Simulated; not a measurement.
# BaWO4 (I4_1/a):H_i (+1), local modes and isotope shifts

Which modes are local to H_i in BaWO4 (I4_1/a), and how do they shift with mass?

Calculated with an electronic-structure code; plane-wave PAW DFT, PBEsol; finite-displacement force constants among the atoms nearest to a defect, the others at rest.

**1. The structure**

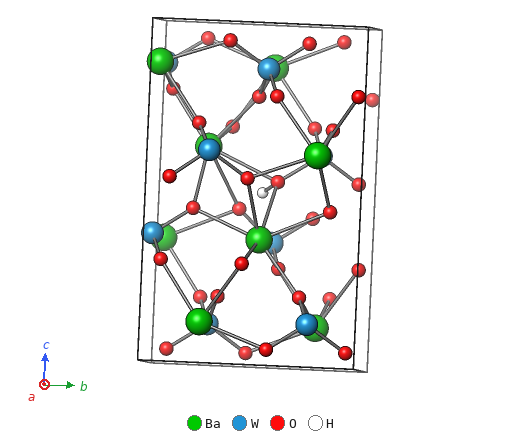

The starting structure, seen slightly off an axis (barium green, tungsten blue, oxygen red, hydrogen white). Bonds to atoms that aren't drawn are left out. Some periodic images of atoms are drawn too.

The cell holds 49 atoms: 8 Ba, 8 W, 32 O and 1 H. Cell: a = 7.929 Å, b = 7.929 Å, c = 12.553 Å, α = 90.0°, β = 90.0°, γ = 90.0°. It derives from BaWO4 (space group I4_1/a). Nearest the centre at fractional (0.332, 0.473, 0.628): O30 at 0.85 Å, H49 at 1.11 Å, Ba8 at 2.17 Å, O37 at 2.27 Å, O33 at 2.59 Å, Ba1 at 2.68 Å, W10 at 2.72 Å, O43 at 2.98 Å. The cell carries charge +1.

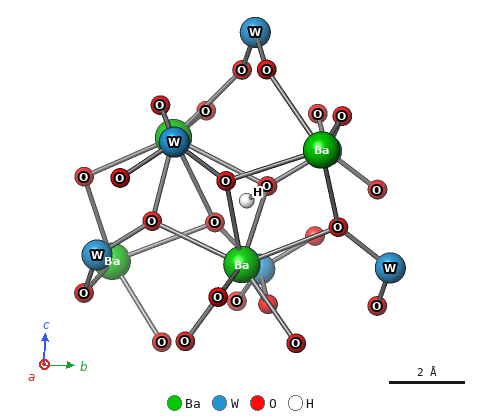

The atoms within 5 Å of the centre.

The cell's shortest repeat is 7.9 Å.

**2. Vibrational modes, charge +1**

Forces under small displacements give the force constants. A mode that lives on the defect needs only the atoms around it, at up to six displacements each.

The 14 atoms nearest to the defect's light atom are displaced in turn, the others stay at rest.

phon.qp1.n14/input.yaml reads:

```yaml
crystal:
  lattice:
    - [5.60630876, 5.60630876, 0.0]
    - [-5.60630876, 5.60630876, 0.0]
    - [0.0, 0.0, 12.55308804]
  atoms:
    - { symbol: Ba, position: [0.26271312418, 0.22114776139, 0.76306959772] }
    - { symbol: Ba, position: [0.25904674071, 0.75048202806, 0.24667774035] }
    - { symbol: Ba, position: [0.74675217249, 0.2437221318, 0.24771624657] }
    - { symbol: Ba, position: [0.75309144983, 0.75826612592, 0.74696565647] }
    - { symbol: Ba, position: [0.00123456265, 0.01447311624, 0.49391055193] }
    - { symbol: Ba, position: [-0.00119918334, 0.49552717321, 0.00210715598] }
    - { symbol: Ba, position: [0.5124199639, -0.00390323406, 0.00346822459] }
    - { symbol: Ba, position: [0.50764481058, 0.48894143502, 0.49564077053] }
    - { symbol: W, position: [0.25184909732, 0.25041685381, 0.24553882046] }
    - { symbol: W, position: [0.24814661947, 0.74323279514, 0.74926804192] }
    - { symbol: W, position: [0.75902236274, 0.25618947129, 0.75003700449] }
    - { symbol: W, position: [0.75508422625, 0.74271111123, 0.25258772961] }
    - { symbol: W, position: [0.00426974644, -0.00678796923, 0.00524798295] }
    - { symbol: W, position: [-0.00055735298, 0.51767279539, 0.49101704809] }
    - { symbol: W, position: [0.49498157233, -0.00639623832, 0.50236467479] }
    - { symbol: W, position: [0.50265406044, 0.49866260058, -0.00507946146] }
    - { symbol: O, position: [0.18776681584, 0.04060424714, 0.92801905988] }
    - { symbol: O, position: [0.183147797, 0.56292172711, 0.41530451056] }
    - { symbol: O, position: [0.67694040244, 0.04840823135, 0.42611718281] }
    - { symbol: O, position: [0.68060553568, 0.55460779839, 0.91497310801] }
    - { symbol: O, position: [0.32320332781, 0.44794541757, 0.91431315159] }
    - { symbol: O, position: [0.31799267794, 0.9436248402, 0.42089800045] }
    - { symbol: O, position: [0.82277101238, 0.43351199692, 0.42131947645] }
    - { symbol: O, position: [0.82933996008, 0.94058220917, 0.92237947892] }
    - { symbol: O, position: [0.42978221019, 0.30326091583, 0.32601706722] }
    - { symbol: O, position: [0.4268310271, 0.80280386021, 0.8241633725] }
    - { symbol: O, position: [0.94197855105, 0.30757100628, 0.8264022674] }
    - { symbol: O, position: [0.93207839064, 0.79141608504, 0.33566577372] }
    - { symbol: O, position: [0.3069656795, 0.06974490388, 0.16789158618] }
    - { symbol: O, position: [0.29246932693, 0.54995540702, 0.66789250891] }
    - { symbol: O, position: [0.81435128055, 0.08127663298, 0.66756404768] }
    - { symbol: O, position: [0.80641098028, 0.56258191887, 0.1739613372] }
    - { symbol: O, position: [0.43662334061, 0.17258575149, 0.58076702814] }
    - { symbol: O, position: [0.45041627502, 0.67822863091, 0.07391695837] }
    - { symbol: O, position: [0.94850954111, 0.17567690831, 0.08075290708] }
    - { symbol: O, position: [0.94013199464, 0.69668958483, 0.56763603346] }
    - { symbol: O, position: [0.07543475468, 0.36314346796, 0.58640291898] }
    - { symbol: O, position: [0.04979985688, 0.81320263077, 0.08546120201] }
    - { symbol: O, position: [0.55833507749, 0.31883280995, 0.07296833597] }
    - { symbol: O, position: [0.53852083298, 0.81360000375, 0.58468207414] }
    - { symbol: O, position: [0.20275368164, 0.42992361159, 0.16578098822] }
    - { symbol: O, position: [0.1871103524, 0.91819572863, 0.67150019072] }
    - { symbol: O, position: [0.6993353542, 0.4350046198, 0.67199472703] }
    - { symbol: O, position: [0.70187165225, 0.92368711052, 0.1746281768] }
    - { symbol: O, position: [0.07128104388, 0.19992294071, 0.32459146115] }
    - { symbol: O, position: [0.07273346877, 0.696020734, 0.82946247193] }
    - { symbol: O, position: [0.58249369981, 0.19218221627, 0.82914663558] }
    - { symbol: O, position: [0.57511471164, 0.69002257385, 0.33119235643] }
    - { symbol: H, position: [0.19281635366, 0.47524809838, 0.63523333218] }
  host:
    repeats: [1, 1, 1]
    atoms:
      - { symbol: Ba, position: [0.25, 0.25, 0.75] }
      - { symbol: Ba, position: [0.25, 0.75, 0.25] }
      # ... 46 more atoms of the perfect host
total_charge: 1
basis:
  ecutwfc: 420
  xc_grid: 2
hamiltonian:
  xc: pbesol
kpoints:
  mp_grid: { grid: [1, 1, 1] }
scf:
  occupations: { method: fermi_dirac, width: 0.01 }
  max_iter: 80
output: {}
checkpoint:
  read: "../qp1.relax_smeared.run"
  write: "../phon.qp1.n14.run"
  compress: false
  write_wavefunctions: false
  write_every: 100000
phonons:
  supercell: [1, 1, 1]
  displaced_sites: [0, 7, 9, 13, 17, 20, 26, 29, 32, 35, 36, 41, 45, 48]
```

The run is started by

```
> dft run input.yaml --threads 4 --pin off --max-ram 7536MiB --backend cpu --events-out ev --progress --plain --runs-dir out
```

Numbers of over 12 decimals in the logs are rounded to 6 here.

The log of the run:

```text
[... repeated set-up lines and file paths are left out, and long positions are rounded to six places ...]
Engine: dft, x86_64-unknown-linux-gnu
Pseudopotentials: kind: paw
Pseudopotential: Ba, paw, valence charge 10, recommended cutoff 420 eV (normal), Ba.paw
Pseudopotential: W, paw, valence charge 14, recommended cutoff 420 eV (normal), W.paw
Pseudopotential: O, paw, valence charge 6, recommended cutoff 420 eV (normal), O.paw
Pseudopotential: H, paw, valence charge 1, recommended cutoff 420 eV (normal), H.paw
Functional definition: PBEsol
  exchange = pbesol_x
  correlation = pbesol_c
Crystal: 49 atoms, lattice volume = 789.105 Å³
Basis set: ecut = 420 eV, 15409 PW (Γ), exchange–correlation on 108×108×180 points (8 copies of the dense FFT grid, shifted against one another)
Bands: 241, of which v1, the nominal top of the filled ones, is band 192 counted from 1 (191 counted from 0)
Symmetry: 1 space group operations
k-points: 1
Non-local potential: Ba, projectors of the file, l = 0: 3, l = 1: 2, l = 2: 2, l = 3: 2
Non-local potential: W, projectors of the file, l = 0: 3, l = 1: 2, l = 2: 2, l = 3: 1
Non-local potential: O, projectors of the file, l = 0: 2, l = 1: 2, l = 2: 1
Non-local potential: H, projectors of the file, l = 0: 2, l = 1: 1
PAW form: soft (Blöchl's): semilocal exchange-correlation on the pseudo side does not see the compensation charge
PAW frozen core: Ba, regenerated for the run's functional, and the local potential with it (the file was generated under x = pbe(κ = 0.804, μ = 0.219515), c = pbe(β = 0.066725))
PAW frozen core: W, regenerated for the run's functional, and the local potential with it (the file was generated under x = pbe(κ = 0.804, μ = 0.219515), c = pbe(β = 0.066725))
PAW frozen core: O, regenerated for the run's functional, and the local potential with it (the file was generated under x = pbe(κ = 0.804, μ = 0.219515), c = pbe(β = 0.066725))
PAW one-centre angular grid: Ba, 194 points (default); XC on 64 Gauss nodes
PAW one-centre angular grid: W, 590 points (default); XC on 64 Gauss nodes
PAW one-centre angular grid: O, 110 points (default); XC on 64 Gauss nodes
PAW one-centre angular grid: H, 110 points (default); XC on 64 Gauss nodes
Initial density: read from a saved state, or passed on in memory by an earlier SCF of this step, an earlier step, the calling program or the single point that the run made first
Stability of the state it starts from, as read at its close in the unpolarized treatment: not read negative (Ritz values of 1 − χ₀K, real part plus size of imaginary part, from 1.1 to 1.2, by its mixing steps under no symmetry)
Initial wavefunctions: those read from a saved state, or passed on in memory by an earlier step or the calling program
Functional: x = pbesol(κ = 0.804, μ = 0.123457), c = pbesol(β = 0.046)
iter 1 solved again at ethr=1.46e-11 eV; its pass at ethr=3.10e-3 eV (dr2=5.60e-8 eV) is discarded
SCF iter   1: F=—  HF=-146970.928186 eV  |F-HF|=—  |Δ(HF+E_count)|=         —  Δρ=2.64e-6  dr2=5.59e-8  ethr=1.46e-11  ⟨swp⟩=2.0  Hψ=675  notcnv=0
preconditioner: auto → Resta (q_TF=auto, 2.420 Å⁻¹)  ε∞=4.2  [insulator: Δε(μ)=4.181 eV  Ē_g=13.128 eV  σ=0.010 eV  W_gap=1.00  n_scr=180 (ndim 8)  ℏωp=23.6 eV  f_vac=0.051  D(μ)=0.00/eV (n_scr^D=0)  ε∞_Penn≈4.2]
SCF iter   2: F=—  HF=-146970.928186 eV  |F-HF|=—  |Δ(HF+E_count)|=   7.65e-9  Δρ=1.27e-6  dr2=1.66e-8  ethr=1.46e-11  ⟨swp⟩=2.0  Hψ=380  notcnv=0
SCF iter   3: F=—  HF=-146970.928186 eV  |F-HF|=—  |Δ(HF+E_count)|=   6.02e-9  Δρ=7.47e-7  dr2=7.00e-9  ethr=4.33e-12  ⟨swp⟩=2.0  Hψ=364  notcnv=0
SCF iter   4: F=—  HF=-146970.928186 eV  |F-HF|=—  |Δ(HF+E_count)|=   8.27e-9  Δρ=6.62e-7  dr2=3.45e-9  ethr=1.82e-12  ⟨swp⟩=2.0  Hψ=392  notcnv=0
SCF iter   5: F=—  HF=-146970.928186 eV  |F-HF|=—  |Δ(HF+E_count)|=  1.46e-10  Δρ=1.26e-7  dr2=1.26e-10  ethr=1.00e-12  ⟨swp⟩=2.0  Hψ=406  notcnv=0
[...]
SCF 10 converged in 10 iterations: F = -146970.928154 eV  dr2 = 5.75e-12
[...]
SCF 11 converged in 6 iterations: F = -146970.928160 eV  dr2 = 2.10e-12
[...]
SCF 12 converged in 11 iterations: F = -146970.928136 eV  dr2 = 8.86e-13
[...]
SCF 13 converged in 6 iterations: F = -146970.928128 eV  dr2 = 2.03e-12
[...]
SCF 14 converged in 10 iterations: F = -146970.928149 eV  dr2 = 1.53e-12
[...]
SCF 81 converged in 6 iterations: F = -146970.927994 eV  dr2 = 4.23e-12
[...]
SCF 82 converged in 11 iterations: F = -146970.927987 eV  dr2 = 1.62e-12
[...]
SCF 83 converged in 6 iterations: F = -146970.927967 eV  dr2 = 4.48e-12
[...]
SCF 84 converged in 11 iterations: F = -146970.928004 eV  dr2 = 2.02e-12
[...]
SCF 85 converged in 6 iterations: F = -146970.928000 eV  dr2 = 5.50e-12
SCF converged after 6 iterations
Free energy (F): -146970.928186 eV
Harris-Foulkes:  -146970.928186 eV  (|F-HF|=0.00e0)
Internal energy: -146970.928186 eV  (E = F + TS)
E sigma→0 (E₀):  -146970.928186 eV
Fermi energy:    8.288332 eV
--- Per-component energies (eV) ---
  E_band       = -2849.971919
  E_kinetic    = 10512.189380
  E_local      = -26331.205279  (includes V_loc(G=0)·N_el)
  E_nonlocal   = 2030.253535
  E_hartree    = 9672.388798
  E_xc         = -5773.173852
  E_vxc        = -5962.727380  (∫ρ·V_xc dr)
  E_paw        = -113479.064424  (= ΣΔE_a)
  E_vpaw       = -2443.336070  (= ΣTr[D̂ρ^β])
  E_aug_tail   = 0.076410  (compensation charges beyond the density's cutoff)
  E_ewald      = -23606.507770
  E_core_change = 4.115016  (= ΣΔE_core)
  E_smearing   = -0.000000  (= −TS)
  E_closure    = 0.000000  (closes the sum)
  E_deformation_potential = 16.093239  (in the stress; not in F)
  Σ components = -146970.928186   (vs F -146970.928186, Δ=0.00e0)
--- Forces (eV/Å), atoms counted from 1 ---
  atom   1  Ba    -0.00709459     0.00125827     0.00815109
  atom   2  Ba    -0.00083104    -0.00075808    -0.00105641
  [... 5 atoms left out ...]
  atom   8  Ba    -0.00310745     0.00018809     0.00134494
  [... 1 atom left out ...]
  atom  10  W      0.00130944     0.00225730     0.00127626
  [... 3 atoms left out ...]
  atom  14  W      0.00145090     0.00408139     0.00091214
  [... 3 atoms left out ...]
  atom  18  O     -0.00143424    -0.00209001    -0.00168937
  [... 11 atoms left out ...]
  atom  30  O      0.00037091    -0.00179367    -0.00068937
  [... 2 atoms left out ...]
  atom  33  O      0.00113874     0.00092612    -0.00140684
  [... 3 atoms left out ...]
  atom  37  O      0.00229379    -0.00105267     0.00164758
  [... 5 atoms left out ...]
  atom  43  O     -0.00176616    -0.00014641    -0.00146218
  [... 5 atoms left out ...]
  atom  49  H      0.00338833    -0.00049879     0.00058180
  max |Σ_I F_I| component: 2.63e-7 eV/Å
--- Band table (eV) ---
  k-point 0: bands = ["-67.5560", "-67.1714", "-66.8696", "-66.8508", [... 233 left out ...] "13.6059", "13.6371", "13.6899", "13.7592"]
--- Phonons: 84 displaced members + reference (amplitude 0.0025 Å, Σ member SCF iterations 696) ---
  symmetry images taken by strict's conditions (phonons.symmetry_images: auto; settled by no image being taken that strict refuses)
  force constants formed among 14 of 49 sites (Ba 0, Ba 7, W 9, W 13, O 17, O 20, O 26, O 29, O 32, O 35, O 36, O 41, O 45, H 48); the other 35 at rest. The modes move the named sites alone.
  the frequencies, the zero-point energy and the sums are of the block with the acoustic sum rule laid on its rows. Row sums over every site: 2.1e-4 eV/Å² at the most
  transpose residual: 3.2e-4 eV/Å²
  largest component of a force at the reference: 8.2e-3 eV/Å on a named site, 4.3e-3 eV/Å on a site at rest
  frequencies among the named sites at Γ of the cell (cm⁻¹): 64.57 66.30 76.46 84.14 90.87 93.17 96.30 109.93 114.34 127.16 162.16 169.79 199.24 206.95 212.13 221.09 229.06 239.71 241.46 259.02 273.89 288.30 289.90 298.85 314.47 328.85 333.49 345.64 360.95 [...]
  unstable modes among the named sites: 0
  frequencies as built, with no sum rule (cm⁻¹): 64.57 66.30 76.46 84.14 90.87 93.17 96.30 109.93 114.34 127.16 162.15 169.79 199.24 206.95 212.12 221.09 229.06 239.71 241.46 259.02 273.89 288.30 289.90 298.85 314.47 328.85 333.49 345.64 360.95 382.09 739.75 [...]
  zero-point energy: 1.112211 eV/cell   skipped modes (ω ≤ 0): 0
  not written: the harmonic force-constant file, the file of eigenvectors (these modes' are written with the force constants), the density of states and the dispersion, which are of every site
```

Elapsed: 2.1 min, on 4 threads of AMD EPYC 9R45, shared host; peak memory 1.1 GiB.

Reading the cycles: dr2 is the Hartree energy of the density residual (eV), the measure of convergence; HF is the Harris–Foulkes estimate of the energy, which meets the free energy F at convergence.

Frequencies (cm⁻¹): 65, 66, 76, 84, 91, 93, 96, 110, 114, 127, 162, 170, 199, 207, 212, 221, 229, 240, 241, 259, 274, 288, 290, 299, 314, 329, 333, 346, 361, 382, 740, 745, 789, 800, 810, 833, 859, 893, 910, 1034, 1229, 2020.

The highest modes, neighbours within 0.3 cm⁻¹ together, with the atoms that hold the largest share of the mass-weighted motion:

| mode (cm⁻¹) | modes | mostly on | share |
| --- | --- | --- | --- |
| 2020 | 1 | H49 | 0.91 |
| 1229 | 1 | H49 | 0.96 |
| 1034 | 1 | H49 | 0.95 |
| 910 | 1 | 2 O atoms | 0.91 |
| 893 | 1 | 3 O atoms | 0.95 |
| 859 | 1 | 2 O atoms | 0.85 |
| 833 | 1 | 2 O atoms | 0.85 |
| 810 | 1 | 3 O atoms | 0.96 |
| 800 | 1 | 2 O atoms | 0.96 |
| 789 | 1 | 3 O atoms | 0.99 |
| 745 | 1 | 3 O atoms | 0.86 |
| 740 | 1 | 2 O atoms | 0.80 |

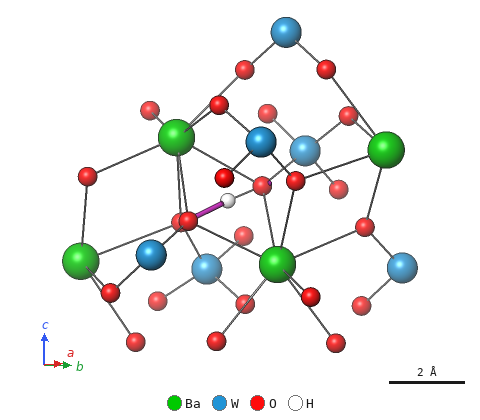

Displacements in the mode at 2020 cm⁻¹; arrows are exaggerated.

The same force constants with one atom's mass changed (harmonic; one of equivalent atoms and modes; a selection: the three modes with most weight on each atom were tried, and rows pass where the shift fits the atom's share). 0.113 u is the muon, whose zero-point motion makes the harmonic value poor.

| atom | mass (u) | new mass (u) | mode (cm⁻¹) | with the new mass (cm⁻¹) | old over new |
| --- | --- | --- | --- | --- | --- |
| H49 | 1.008 | 0.113 | 2020 | 5792 | 0.349 |
| H49 | 1.008 | 0.113 | 1229 | 3610 | 0.340 |
| H49 | 1.008 | 0.113 | 1034 | 3034 | 0.341 |
| H49 | 1.008 | 2.014 | 2020 | 1495 | 1.351 |
| H49 | 1.008 | 2.014 | 1229 | 905 | 1.358 |
| H49 | 1.008 | 2.014 | 1034 | 758 | 1.364 |
| H49 | 1.008 | 3.016 | 2020 | 1280 | 1.578 |
| O30 | 15.999 | 17.999 | 382 | 378 | 1.011 |
| O30 | 15.999 | 17.999 | 274 | 270 | 1.013 |
| O37 | 15.999 | 17.999 | 170 | 167 | 1.014 |

**3. Fewer atoms displaced**

How many atoms must move for the mode to settle, and what does each cost?

The input phon.qp1.n1/input.yaml has the atoms of phon.qp1.n14/input.yaml; these sections differ:

```yaml
checkpoint:
  read: "../qp1.relax_smeared.run"
  write: "../phon.qp1.n1.run"
  compress: false
  write_wavefunctions: false
  write_every: 100000
phonons:
  supercell: [1, 1, 1]
  displaced_sites: [48]
```

The log of the run:

```text
[...]
Crystal: 49 atoms, lattice volume = 789.105 Å³
Basis set: ecut = 420 eV, 15409 PW (Γ), exchange–correlation on 108×108×180 points (8 copies of the dense FFT grid, shifted against one another)
Bands: 241, of which v1, the nominal top of the filled ones, is band 192 counted from 1 (191 counted from 0)
[... 1 set-up line as in the run before ...]
k-points: 1
[...]
--- Band table (eV) ---
[...]
force constants formed among 1 of 49 sites (H 48); the other 48 at rest. The modes move the named sites alone.
[...]
transpose residual: 2.9e-4 eV/Å²
[...]
frequencies among the named sites at Γ of the cell (cm⁻¹): 1016.08 1209.06 1933.54
  unstable modes among the named sites: 0
  frequencies as built, with no sum rule (cm⁻¹): 1016.07 1209.06 1933.55
  zero-point energy: 0.257805 eV/cell   skipped modes (ω ≤ 0): 0
[...]
[key lines of the parts left out:]
SCF converged after 6 iterations
Free energy (F): -146970.928186 eV
Fermi energy:    8.288332 eV
```

The job ended after 11 s (4 threads; peak memory 1 GiB).

The three highest modes against the number of displaced atoms:

| atoms | modes (cm⁻¹) | time |
| --- | --- | --- |
| 1 | 1934, 1209, 1016 | 11 s |
| 2 | 2009, 1217, 1025 | 20 s |
| 4 | 2017, 1227, 1032 | 39 s |
| 8 | 2018, 1228, 1033 | 75 s |
| 14 | 2020, 1229, 1034 | 2.1 min |

**4. Results**

| Quantity | Value |
| --- | --- |
| atoms displaced | 14 |
| highest modes | 2020, 1229, 1034, 910 cm⁻¹ |
| highest mode lies on | H49, share 0.91 |

What this shows: The highest mode among the displaced atoms lies at 2020 cm⁻¹, with a share of 0.91 on H49. More than 3 % above the host's highest zone-centre mode (919 cm⁻¹, from a linear-response run of the host's unit cell, which may be at another functional or a lower cutoff, so it is good to some per cent) lie 2020 cm⁻¹ (H49), 1229 cm⁻¹ (H49), 1034 cm⁻¹ (H49). A mode above the host's spectrum can't spread into the crystal, and holding atoms can only lower the highest mode, so that one is local unless the host has higher modes off the zone centre. In the relaxed cell the nearest neighbours of H49 are O30 at 1.07 Å, O37 at 1.43 Å and W14 at 2.40 Å. Deuterium moves the 2020 cm⁻¹ mode to 1495 cm⁻¹, a ratio of 1.351 against √2 = 1.414 for a hydrogen on a fixed wall. These values are harmonic: anharmonicity lowers a free stretch of hydrogen by some per cent, and for hydrogen in a short hydrogen bond or a bridge it is much larger. The highest mode is within 1 % of its last value from 2 atoms on, at 20 s against 2.1 min. Limits: harmonic modes at zero temperature, the far atoms held, one cell of 49 atoms sampled at the zone centre, and PBEsol's own bond lengths, which move frequencies by a few per cent.

[Logs are printed without paths, hosts, clocks, repeated set-up lines and the standing remarks that a program may print on its own settings, such as how far it seeks lower states.]

[Hosts, paths, dates, database ids (printed as entryN), source tags and the programs' standing remarks are cut or masked in the printed files.]

[For some hosts the program warned that the k-mesh of the response run may be too coarse for force constants and the static dielectric constant; such warnings are not shown here.]
